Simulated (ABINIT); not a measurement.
**BP: electron–phonon self-energy of the band edges in ABINIT**

How far do phonons shift the band edges of BP, and how fast does the sum over wavevectors converge?

Calculated with ABINIT 10.8.3; DFT LDA, scalar-relativistic, plane waves, PseudoDojo norm-conserving pseudopotentials.

## (1) The structure

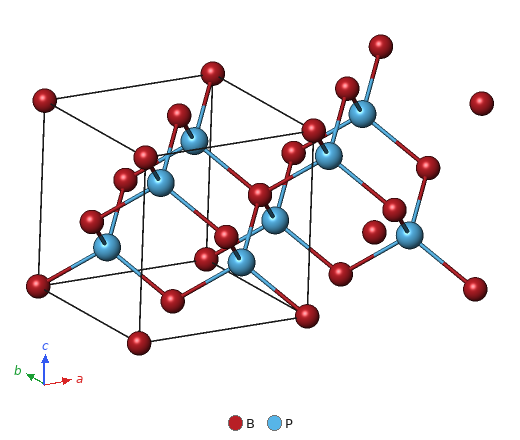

Start, viewed slightly off an axis; boron red, phosphorus blue. 2×1×1 cells are drawn. This picture shows the conventional cell, with its axes. Bonds to atoms that aren't drawn are left out. Some periodic images of atoms are drawn too.

Structure file:

```cif
data_structure
_symmetry_space_group_name_H-M 'P 1'
_symmetry_Int_Tables_number 1
_cell_length_a 3.2089
_cell_length_b 3.2089
_cell_length_c 3.2089
_cell_angle_alpha 60.000
_cell_angle_beta 60.000
_cell_angle_gamma 60.000
_cell_volume 23.36
loop_
_atom_site_label
_atom_site_type_symbol
_atom_site_fract_x
_atom_site_fract_y
_atom_site_fract_z
_atom_site_occupancy
B1 B 0.00000 0.00000 0.00000 1
P2 P 0.25000 0.25000 0.25000 1
```

## (2) Ground state

The ground state, with its potential written out for the Sternheimer part of the self-energy.

Contents of gs.abi:

```
# ground state
tolvrs 1.0d-16
prtden 1
prtwf 1

# basis, mesh and filling
ecut 38.0
ngkpt 8 8 8
nshiftk 1
shiftk 0.0 0.0 0.0
istwfk *1
occopt 1
nband 4
nstep 100
diemac 9.0
prtebands 0
prtgsr 0

# cell and atoms
acell 3*1.0 Angstrom
rprim 
    -2.269 0.0 2.269
    0.0 2.269 2.269
    -2.269 2.269 0.0
ntypat 2
znucl 5 15
natom 2
typat 1 2
xred 
    0.0 0.0 0.0
    0.25 0.25 0.25
pp_dirpath "./pseudo"
pseudos "B.upf, P.upf"

prtpot 1
```

Launch:

```sh
OMP_NUM_THREADS=1 mpirun -n 4 abinit gs.abi > gs.log
```

Numbers of over 12 decimals in the logs are rounded to 6 here.

Log:

```text
- input  file    -> gs.abi
- output file    -> gs.abo
- root for input  files -> gsi
- root for output files -> gso

 Symmetries : space group F-4 3 m (#216); Bravais cF (face-center cubic)
================================================================================
 Values of the parameters that define the memory need of the present run
     intxc =       0    ionmov =       0      iscf =       7    lmnmax =       6
     lnmax =       6     mgfft =      36  mpssoang =       3    mqgrid =    3001
[...]
0.04688    0.09375    0.04688    0.02344    0.01172
           xangst      0.0000000000E+00  0.0000000000E+00  0.0000000000E+00
[...]
xcart      0.0000000000E+00  0.0000000000E+00  0.0000000000E+00
                      -2.1438942898E+00  2.1438942898E+00  2.1438942898E+00
             xred      0.0000000000E+00  0.0000000000E+00  0.0000000000E+00
                       2.5000000000E-01  2.5000000000E-01  2.5000000000E-01
            znucl        5.00000   15.00000

================================================================================
[key lines of the parts left out:]
pressure_GPa:  -5.5718E+00
```

Run time: 4 s. Hardware: 4 MPI ranks of Arm Neoverse V1, shared host; peak memory 0.07 GiB.

This step gave:

- free energy: -270.6289 eV
- volume per atom: 11.68 Å³
- pressure: -5.572 GPa

At -5.6 GPa the cell is away from the equilibrium volume of this level: left free, it would shrink.

## (3) Linear response on the coarse mesh

Phonons and first-order potentials on the 4×4×4 mesh, with the field response for the long-range dipole terms.

Contents of dfpt.abi:

```
ndtset 9

# common to the responses
getwfk_filepath "gso_WFK"
nqpt 1
kptopt 3
rfphon 1
rfatpol 1 2
rfdir 1 1 1
tolvrs 1.0d-08
prtpot 1
prtwf 0
prepgkk 0

# d/dk
qpt1 0.0 0.0 0.0
kptopt1 2
rfphon1 0
rfelfd1 2
iscf1 -3
tolvrs1 0.0
tolwfr1 1.0d-18
prtwf1 1
prtpot1 0

# zone centre: displacements and field
qpt2 0.0 0.0 0.0
kptopt2 2
rfelfd2 3
getddk2 1

# the other wavevectors
qpt3 0.25 0.0 0.0
qpt4 0.5 0.0 0.0
qpt5 0.25 0.25 0.0
qpt6 0.5 0.25 0.0
qpt7 -0.25 0.25 0.0
qpt8 0.5 0.5 0.0
qpt9 -0.25 0.5 0.25
getwfq_filepath3 "gso_WFK"
getwfq_filepath4 "gso_WFK"
getwfq_filepath5 "gso_WFK"
getwfq_filepath6 "gso_WFK"
getwfq_filepath7 "gso_WFK"
getwfq_filepath8 "gso_WFK"
getwfq_filepath9 "gso_WFK"

# basis, mesh and filling
ecut 38.0
ngkpt 8 8 8
nshiftk 1
shiftk 0.0 0.0 0.0
istwfk *1
occopt 1
nband 4
nstep 100
diemac 9.0
prtebands 0
prtgsr 0

# cell and atoms
acell 3*1.0 Angstrom
rprim 
    -2.269 0.0 2.269
    0.0 2.269 2.269
    -2.269 2.269 0.0
ntypat 2
znucl 5 15
natom 2
typat 1 2
xred 
    0.0 0.0 0.0
    0.25 0.25 0.25
pp_dirpath "./pseudo"
pseudos "B.upf, P.upf"
```

Launch:

```sh
OMP_NUM_THREADS=1 mpirun -n 4 abinit dfpt.abi > dfpt.log
```

Log:

```text
- input  file    -> dfpt.abi
- output file    -> dfpt.abo
- root for input  files -> dfpti
- root for output files -> dfpto

 DATASET    1 : space group F-4 3 m (#216); Bravais cF (face-center cubic)
================================================================================
 Values of the parameters that define the memory need for DATASET  1 (RF).
     intxc =       0      iscf =      -3    lmnmax =       6     lnmax =       6
     mgfft =      36  mpssoang =       3    mqgrid =    3001     natom =       2
[...]
[...]
                       outvars : Printing only first  50 k-points.
           xangst      0.0000000000E+00  0.0000000000E+00  0.0000000000E+00
[...]
xcart      0.0000000000E+00  0.0000000000E+00  0.0000000000E+00
                      -2.1438942898E+00  2.1438942898E+00  2.1438942898E+00
             xred      0.0000000000E+00  0.0000000000E+00  0.0000000000E+00
                       2.5000000000E-01  2.5000000000E-01  2.5000000000E-01
            znucl        5.00000   15.00000

================================================================================
```

It took 14 min on 4 MPI ranks; peak memory 0.14 GiB.

ε∞:

```
9.48 0.00 0.00
0.00 9.48 0.00
0.00 0.00 9.48
```

The ε∞ is isotropic, 9.48.

## (4) Bands for the sum, k-mesh 4×4×4

The sum over wavevectors needs wavefunctions at k + q, with a few empty bands.

Contents of nscf4_14.abi:

```
# bands on the mesh of the sum
iscf -2
getden_filepath "gso_DEN"
tolwfr 1.0d-16
nbdbuf 4
prtwf 1

# basis, mesh and filling
ecut 38.0
ngkpt 4 4 4
nshiftk 1
shiftk 0.0 0.0 0.0
istwfk *1
occopt 1
nband 18
nstep 100
diemac 9.0
prtebands 0
prtgsr 0

# cell and atoms
acell 3*1.0 Angstrom
rprim 
    -2.269 0.0 2.269
    0.0 2.269 2.269
    -2.269 2.269 0.0
ntypat 2
znucl 5 15
natom 2
typat 1 2
xred 
    0.0 0.0 0.0
    0.25 0.25 0.25
pp_dirpath "./pseudo"
pseudos "B.upf, P.upf"
```

Launch:

```sh
OMP_NUM_THREADS=1 mpirun -n 4 abinit nscf4_14.abi > nscf4_14.log
```

Log:

```text
- input  file    -> nscf4_14.abi
- output file    -> nscf4_14.abo
- root for input  files -> nscf4_14i
- root for output files -> nscf4_14o

 Symmetries : space group F-4 3 m (#216); Bravais cF (face-center cubic)
================================================================================
 Values of the parameters that define the memory need of the present run
     intxc =       0    ionmov =       0      iscf =      -2    lmnmax =       6
     lnmax =       6     mgfft =      36  mpssoang =       3    mqgrid =    3001
[...]
typat      1  2
              wtk        0.01563    0.12500    0.06250    0.09375    0.37500    0.18750
                         0.04688    0.09375
           xangst      0.0000000000E+00  0.0000000000E+00  0.0000000000E+00
[...]
xcart      0.0000000000E+00  0.0000000000E+00  0.0000000000E+00
                      -2.1438942898E+00  2.1438942898E+00  2.1438942898E+00
             xred      0.0000000000E+00  0.0000000000E+00  0.0000000000E+00
                       2.5000000000E-01  2.5000000000E-01  2.5000000000E-01
            znucl        5.00000   15.00000

================================================================================
```

It took 3.5 s on 4 MPI ranks; peak memory 0.07 GiB; 14 s of CPU time.

This step gave:

```
gap on the mesh of this run : 1.318 eV
```

## (5) The electron–phonon self-energy, k-mesh 4×4×4, fine mesh 4×4×4

The Fan–Migdal and Debye–Waller terms at the band edges. High empty bands enter by the Sternheimer equation, and the divergence of polar coupling at the zone centre is integrated analytically.

Contents of eph_q4.abi:

```
# electron-phonon self-energy
optdriver 7
eph_task 4
getddb_filepath "merged_DDB"
getdvdb_filepath "merged_DVDB"
getwfk_filepath "nscf4_14o_WFK"
getpot_filepath "gso_POT"
ddb_ngqpt 4 4 4
eph_ngqpt_fine 4 4 4
eph_stern 1
eph_intmeth 1
zcut 0.01 eV
tmesh 0.0 100.0 9
gw_qprange 0
symsigma 1
eph_frohl_ntheta 12
nfreqsp 241
freqspmax 2.4 eV
prtphdos 0
mixprec 1
boxcutmin 1.1
tolwfr 1.0d-14

# basis, mesh and filling
ecut 38.0
ngkpt 4 4 4
nshiftk 1
shiftk 0.0 0.0 0.0
istwfk *1
occopt 1
nband 14
nstep 100
diemac 9.0
prtebands 0
prtgsr 0

# cell and atoms
acell 3*1.0 Angstrom
rprim 
    -2.269 0.0 2.269
    0.0 2.269 2.269
    -2.269 2.269 0.0
ntypat 2
znucl 5 15
natom 2
typat 1 2
xred 
    0.0 0.0 0.0
    0.25 0.25 0.25
pp_dirpath "./pseudo"
pseudos "B.upf, P.upf"
```

Contents of mrgddb.in:

```
merged_DDB
merged
8
dfpto_DS2_DDB
dfpto_DS3_DDB
dfpto_DS4_DDB
dfpto_DS5_DDB
dfpto_DS6_DDB
dfpto_DS7_DDB
dfpto_DS8_DDB
dfpto_DS9_DDB
```

Contents of mrgdv.in:

```
merged_DVDB
merged
28
dfpto_DS2_POT1
dfpto_DS2_POT4
dfpto_DS3_POT1
dfpto_DS3_POT2
dfpto_DS3_POT4
dfpto_DS3_POT5
dfpto_DS4_POT1
dfpto_DS4_POT2
dfpto_DS4_POT4
dfpto_DS4_POT5
dfpto_DS5_POT1
dfpto_DS5_POT4
dfpto_DS6_POT1
dfpto_DS6_POT2
dfpto_DS6_POT3
dfpto_DS6_POT4
dfpto_DS6_POT5
dfpto_DS6_POT6
dfpto_DS7_POT1
dfpto_DS7_POT3
dfpto_DS7_POT4
dfpto_DS7_POT6
dfpto_DS8_POT1
dfpto_DS8_POT4
dfpto_DS9_POT1
dfpto_DS9_POT2
dfpto_DS9_POT4
dfpto_DS9_POT5
```

Launch:

```sh
OMP_NUM_THREADS=1 mpirun -n 4 abinit eph_q4.abi > eph_q4.log
```

Log:

```text
- input  file    -> eph_q4.abi
- output file    -> eph_q4.abo
- root for input  files -> eph_q4i
- root for output files -> eph_q4o

 Symmetries : space group F-4 3 m (#216); Bravais cF (face-center cubic)
================================================================================
 Values of the parameters that define the memory need of the present run
     intxc =       0    ionmov =       0      iscf =       7    lmnmax =       6
     lnmax =       6     mgfft =      20  mpssoang =       3    mqgrid =    3001
[...]
tolwfr      1.00000000E-14
            tmesh      0.00000000E+00  1.00000000E+02  9.00000000E+00
            typat      1  2
           xangst      0.0000000000E+00  0.0000000000E+00  0.0000000000E+00
[...]
xcart      0.0000000000E+00  0.0000000000E+00  0.0000000000E+00
                      -2.1438942898E+00  2.1438942898E+00  2.1438942898E+00
             xred      0.0000000000E+00  0.0000000000E+00  0.0000000000E+00
                       2.5000000000E-01  2.5000000000E-01  2.5000000000E-01
             zcut      3.67493222E-04 Hartree
            znucl        5.00000   15.00000

================================================================================
```

Elapsed: 4.7 s, on 4 MPI ranks; peak memory 0.08 GiB; 19 s of CPU time.

Bands 1 to 4 are filled. Self energy, by row:

```
T (K)   k1   k2  k3  band  E_KS (eV)  E_QP (eV)  E_QP - E_KS (eV)  Re Sigma(E_KS) (eV)  Im Sigma(E_KS) (eV)      Z  Fan-Migdal (eV)  Debye-Waller (eV)
    0    0    0   0     2      7.258      7.293             0.034                0.053                    0  0.648           -0.714              0.766
    0    0    0   0     3      7.258      7.293             0.034                0.053                    0  0.648           -0.714              0.766
    0    0    0   0     4      7.258      7.293             0.034                0.053                    0  0.648           -0.714              0.766
    0    0    0   0     5      10.64      10.61            -0.034               -0.045               -0.001  0.743           -0.495               0.45
    0    0    0   0     6      10.64      10.61            -0.034               -0.045               -0.001  0.743           -0.495               0.45
    0    0    0   0     7      10.64      10.61            -0.034               -0.045               -0.001  0.743           -0.495               0.45
  300    0    0   0     2      7.258      7.295             0.037                0.058               -0.001  0.634           -0.972               1.03
  300    0    0   0     3      7.258      7.295             0.037                0.058               -0.001  0.634           -0.972               1.03
  300    0    0   0     4      7.258      7.295             0.037                0.058               -0.001  0.634           -0.972               1.03
  300    0    0   0     5      10.64      10.61            -0.035               -0.049               -0.001  0.725           -0.674              0.625
  300    0    0   0     6      10.64      10.61            -0.035               -0.049               -0.001  0.725           -0.674              0.625
  300    0    0   0     7      10.64      10.61            -0.035               -0.049               -0.001  0.725           -0.674              0.625
  600    0    0   0     2      7.258      7.304             0.045                 0.08               -0.001  0.568           -1.552              1.632
  600    0    0   0     3      7.258      7.304             0.045                 0.08               -0.001  0.568           -1.552              1.632
  600    0    0   0     4      7.258      7.304             0.045                 0.08               -0.001  0.568           -1.552              1.632
  600    0    0   0     5      10.64       10.6            -0.044               -0.067               -0.002  0.657           -1.078               1.01
  600    0    0   0     6      10.64       10.6            -0.044               -0.067               -0.002  0.657           -1.078               1.01
  600    0    0   0     7      10.64       10.6            -0.044               -0.067               -0.002  0.657           -1.078               1.01
    0  0.5  0.5   0     3      3.155      3.161             0.006                0.007               -0.002  0.836           -0.485              0.493
    0  0.5  0.5   0     4      3.155      3.161             0.006                0.007               -0.002  0.836           -0.485              0.493
    0  0.5  0.5   0     5      8.577      8.528            -0.048               -0.066               -0.004  0.734           -0.155              0.089
  300  0.5  0.5   0     3      3.155      3.168             0.013                0.016               -0.002  0.816            -0.65              0.666
  300  0.5  0.5   0     4      3.155      3.168             0.013                0.016               -0.002  0.816            -0.65              0.666
  300  0.5  0.5   0     5      8.577      8.526            -0.051               -0.073               -0.005  0.697           -0.208              0.134
  600  0.5  0.5   0     3      3.155      3.178             0.023                 0.03               -0.003  0.755           -1.028              1.058
  600  0.5  0.5   0     4      3.155      3.178             0.023                 0.03               -0.003  0.755           -1.028              1.058
  600  0.5  0.5   0     5      8.577      8.518            -0.059               -0.098               -0.007  0.597           -0.326              0.228
```

Non-adiabatic Allen-Heine-Cardona theory, fixed cell. The shift of the fundamental gap, on the mass shell by temperature:

```
temperature (K)  shift of the fundamental gap, on the mass shell (meV)
              0                                                   -119
            100                                                   -119
            200                                                   -122
            300                                                   -131
            400                                                   -145
            500                                                   -161
            600                                                   -178
            700                                                   -197
            800                                                   -217
```

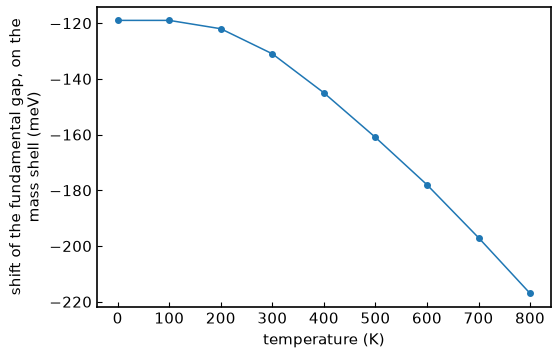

Shift of the fundamental gap, on the mass shell against temperature.

[end of part 1 of 3]

[Launcher and loader lines and one remark on files are left out of these logs.]

[Logs are printed without paths, hosts, clocks, repeated set-up lines and the standing remarks that a program may print on its own settings, such as how far it seeks lower states.]

[Hosts, paths, dates, database ids (printed as entryN), source tags and the programs' standing remarks are cut or masked in the printed files.]
